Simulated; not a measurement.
## Single-point calculation, with input and output: TaV (part 1 of 2)

- system: TaV (Cmmm, 2 atoms in the cell)
- method: DFT PBE, scalar-relativistic, plane waves, PAW, spin-polarised

The structure derives from a Materials Project entry. Figures and captions count atoms from 1; the log counts them from 0 in places.

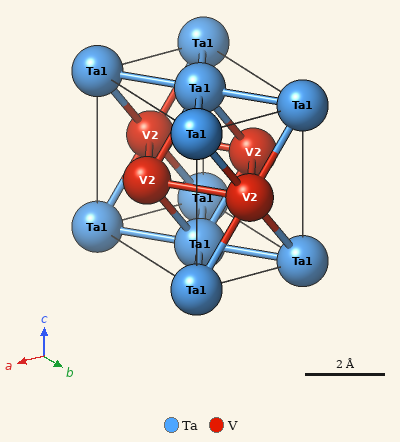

Fig. 1: The input geometry (ball-and-stick view of the cell 2 times as large as that of the calculation, set on its symmetry axes, seen at an oblique angle; atoms are numbered from 1 in the order of the input). Near neighbours in the crystal (not all of them lie inside the picture): Ta has 4 Ta at 2.81 Å and 4 V at 2.70 Å; V has 4 Ta at 2.70 Å and 4 V at 2.81 Å.

## The input
```yaml
crystal:
  lattice:
    - [1.6067, -2.307775, 0.0]
    - [1.6067, 2.307775, 0.0]
    - [0.0, 0.0, 4.341361]
  atoms:
    - { symbol: Ta, position: [0.0, 0.0, 0.0] }
    - { symbol: V, position: [0.5, 0.5, 0.5], spin: 0.43 }
basis:
  ecutwfc: 420
kpoints:
  mp_grid: { grid: [16, 16, 10] }
hamiltonian:
  xc: pbe
scf:
  occupations: { method: gaussian, width: 0.1 }
output:
  forces: true
  stress: true
  eigenvalues: true
  populations: true
  write_density: true
  write_potential: true
  elf: true
  volumetric_format: npy
magnetization:
  spin_polarized: true
```

Hardware: 1 thread of Arm Neoverse V2, 24 GiB of memory available, shared host.

Launched with:
```bash
dft run input.yaml --threads 1 --pin off --max-ram 2560MiB --backend cpu --events-out ev --progress --plain --runs-dir out
```

## What the program printed
```
Engine: dft, aarch64-unknown-linux-gnu
Pseudopotentials: kind: paw
Pseudopotential: Ta, paw, valence charge 13, recommended cutoff 420 eV (normal), Ta.paw
Pseudopotential: V, paw, valence charge 13, recommended cutoff 420 eV (normal), V.paw
Functional definition: PBE
  parameter kappa = 0.804
  parameter beta = 0.06672455060314922
  exchange = pbe_x(kappa = kappa, mu = beta*pi^2/3)
  correlation = pbe_c(beta = beta)
Crystal: 2 atoms, lattice volume = 32.195 Å³
Basis set: ecut = 420 eV, 633 PW (Γ), exchange–correlation on 40×40×60 points (8 copies of the dense FFT grid, shifted against one another)
Bands: 18, of which v1, the nominal top of the filled ones, is band 13 counted from 1 (12 counted from 0)
Symmetry: 8 space group operations
Space group: Cmmm (ITA 65), of the structure as read, at distance tolerance 3.2e-5 Å
Magnetic group: BNS 65.481 (UNI 579), of the structure as read, at distance tolerance 3.2e-5 Å
k-points: 438 of 2560
Non-local potential: Ta, projectors of the file, l = 0: 3, l = 1: 2, l = 2: 2, l = 3: 1
Non-local potential: V, projectors of the file, l = 0: 3, l = 1: 2, l = 2: 3, l = 3: 1
PAW form: soft (Blöchl's): semilocal exchange-correlation on the pseudo side does not see the compensation charge
PAW one-centre angular grid: Ta, 590 points (default); XC on 64 Gauss nodes
PAW one-centre angular grid: V, 590 points (default); XC on 64 Gauss nodes
Initial density: superposition of atomic densities (chi_scale 0.1, normalization cell)
Starting moments: Σ|m| = 0.43 μB on 1 of 2 sites
Initial wavefunctions: pseudopotential atomic-orbital guess
Functional: x = pbe(κ = 0.804, μ = 0.2195149727645171), c = pbe(β = 0.06672455060314922)
SCF iter   1: F=—  HF=-12845.236708 eV  |F-HF|=—  |Δ(HF+E_count)|=         —  Δρ=5.18e-2 (↑5.18e-2 ↓2.61e-2)  dr2=1.89e0  dr2_m=7.10e-2  M=0.114 μB ∫|m|=0.128 μB  β_m=0.30  ethr=3.10e-3  ⟨swp⟩=4.8  Hψ=64138  notcnv=0
Mixer restart at iter 1: flushing history
preconditioner: auto → none  [metal: Δε(μ)=0.003 eV  Ē_g=4.768 eV  σ=0.100 eV  W_gap=0.02  n_scr=6 (ndim 8)  ℏωp=20.7 eV  f_vac=0.000  D(μ)=2.85/eV (n_scr^D=36)  sad-step TF]
SCF iter   2: F=—  HF=-12844.455455 eV  |F-HF|=—  |Δ(HF+E_count)|=   7.81e-1  Δρ=2.73e-2 (↑2.73e-2 ↓1.54e-2)  dr2=4.70e-1  dr2_m=3.34e-2  M=0.119 μB ∫|m|=0.131 μB  β_m=0.43  ethr=3.10e-3  ⟨swp⟩=2.5  Hψ=32091  notcnv=0  defer=380
SCF iter   3: F=—  HF=-12844.375423 eV  |F-HF|=—  |Δ(HF+E_count)|=   8.00e-2  Δρ=8.67e-3 (↑8.67e-3 ↓6.27e-3)  dr2=6.24e-2  dr2_m=4.65e-3  M=0.127 μB ∫|m|=0.138 μB  β_m=0.44  ethr=1.81e-3  ⟨swp⟩=2.5  Hψ=25794  notcnv=0  defer=380
SCF iter   4: F=—  HF=-12844.400708 eV  |F-HF|=—  |Δ(HF+E_count)|=   2.53e-2  Δρ=9.83e-3 (↑5.63e-3 ↓9.83e-3)  dr2=1.19e-1  dr2_m=2.06e-3  M=0.105 μB ∫|m|=0.115 μB  β_m=0.43  ethr=2.40e-4  ⟨swp⟩=2.0  Hψ=24385  notcnv=0  defer=376
SCF iter   5: F=—  HF=-12844.481560 eV  |F-HF|=—  |Δ(HF+E_count)|=   8.09e-2  Δρ=3.04e-3 (↑1.41e-3 ↓3.04e-3)  dr2=7.10e-3  dr2_m=5.89e-4  M=0.105 μB ∫|m|=0.115 μB  β_m=0.71  ethr=2.40e-4  ⟨swp⟩=2.3  Hψ=28276  notcnv=0  defer=380
SCF iter   6: F=—  HF=-12844.500126 eV  |F-HF|=—  |Δ(HF+E_count)|=   1.86e-2  Δρ=1.82e-3 (↑4.54e-4 ↓1.82e-3)  dr2=2.58e-3  dr2_m=1.85e-4  M=0.091 μB ∫|m|=0.099 μB  β_m=0.77  ethr=2.73e-5  ⟨swp⟩=1.8  Hψ=21187  notcnv=0  defer=369
SCF iter   7: F=—  HF=-12844.500765 eV  |F-HF|=—  |Δ(HF+E_count)|=   6.39e-4  Δρ=1.10e-3 (↑1.10e-3 ↓3.30e-4)  dr2=3.44e-4  dr2_m=1.39e-4  M=0.077 μB ∫|m|=0.083 μB  β_m=0.89  ethr=9.91e-6  ⟨swp⟩=2.0  Hψ=20853  notcnv=0  defer=369
SCF iter   8: F=—  HF=-12844.500884 eV  |F-HF|=—  |Δ(HF+E_count)|=   1.19e-4  Δρ=5.95e-4 (↑2.88e-4 ↓5.95e-4)  dr2=6.67e-5  dr2_m=4.70e-5  M=0.053 μB ∫|m|=0.057 μB  β_m=0.88  ethr=1.32e-6  ⟨swp⟩=2.3  Hψ=22588  notcnv=0  defer=365
SCF iter   9: F=—  HF=-12844.500894 eV  |F-HF|=—  |Δ(HF+E_count)|=   1.04e-5  Δρ=1.66e-4 (↑1.66e-4 ↓9.88e-5)  dr2=3.83e-5  dr2_m=2.47e-6  M=0.021 μB ∫|m|=0.022 μB  β_m=0.92  ethr=2.56e-7  ⟨swp⟩=2.0  Hψ=25935  notcnv=0  defer=366
SCF iter  10: F=—  HF=-12844.500902 eV  |F-HF|=—  |Δ(HF+E_count)|=   8.29e-6  Δρ=1.31e-4 (↑1.31e-4 ↓6.33e-5)  dr2=7.87e-6  dr2_m=2.33e-6  M=0.014 μB ∫|m|=0.014 μB  β_m=0.96  ethr=1.47e-7  ⟨swp⟩=1.5  Hψ=17909  notcnv=0  defer=366
SCF iter  11: F=—  HF=-12844.500905 eV  |F-HF|=—  |Δ(HF+E_count)|=   2.44e-6  Δρ=2.52e-5 (↑2.52e-5 ↓2.27e-5)  dr2=6.93e-8  dr2_m=1.52e-7  M=0.004 μB ∫|m|=0.004 μB  β_m=0.96  ethr=3.03e-8  ⟨swp⟩=2.0  Hψ=24768  notcnv=0  defer=366
SCF iter  12: F=—  HF=-12844.500905 eV  |F-HF|=—  |Δ(HF+E_count)|=   2.58e-7  Δρ=1.31e-5 (↑9.94e-6 ↓1.31e-5)  dr2=4.73e-8  dr2_m=3.56e-8  M=0.002 μB ∫|m|=0.002 μB  β_m=0.98  ethr=2.67e-10  ⟨swp⟩=2.2  Hψ=27666  notcnv=0  defer=366
SCF iter  13: F=—  HF=-12844.500905 eV  |F-HF|=—  |Δ(HF+E_count)|=   4.97e-8  Δρ=4.31e-6 (↑2.29e-6 ↓4.31e-6)  dr2=2.23e-9  dr2_m=3.14e-9  M=-0.000 μB ∫|m|=0.000 μB  β_m=0.99  ethr=1.82e-10  ⟨swp⟩=2.1  Hψ=26689  notcnv=0  defer=366
SCF iter  14: F=—  HF=-12844.500905 eV  |F-HF|=—  |Δ(HF+E_count)|=   2.80e-9  Δρ=7.11e-7 (↑5.34e-7 ↓7.11e-7)  dr2=4.82e-10  dr2_m=4.33e-11  M=-0.000 μB ∫|m|=0.000 μB  β_m=0.87  ethr=8.56e-12  ⟨swp⟩=2.1  Hψ=26638  notcnv=0  defer=366
SCF iter  15: F=-12844.500905 eV  HF=-12844.500905 eV  |F-HF|=4.73e-11  |Δ(HF+E_count)|=  7.09e-11  Δρ=3.33e-7 (↑2.84e-7 ↓3.33e-7)  dr2=9.09e-11  dr2_m=1.21e-11  M=-0.000 μB ∫|m|=0.000 μB  ethr=1.85e-12  ⟨swp⟩=5.9  Hψ=77596  notcnv=0
SCF 1 converged in 15 iterations: F = -12844.500905 eV  dr2 = 9.09e-11
  greatest PAW one-centre occupation: 1.000 electrons in one spin orbital (limit 2), on the V atom at site 1 (counted from 0), in its partial waves of l = 0
Starting moments: Σ|m| = 6 μB on 2 of 2 sites
iter 1 solved again at ethr=2.97e-3 eV; its pass at ethr=3.10e-3 eV (dr2=7.71e-1 eV) is discarded
```

Time and hardware: the PBE single point behind this (2 atoms in its input) took 96 s (wall time) on one thread of Arm Neoverse V2. The machine was shared with other jobs. The program was a development build.
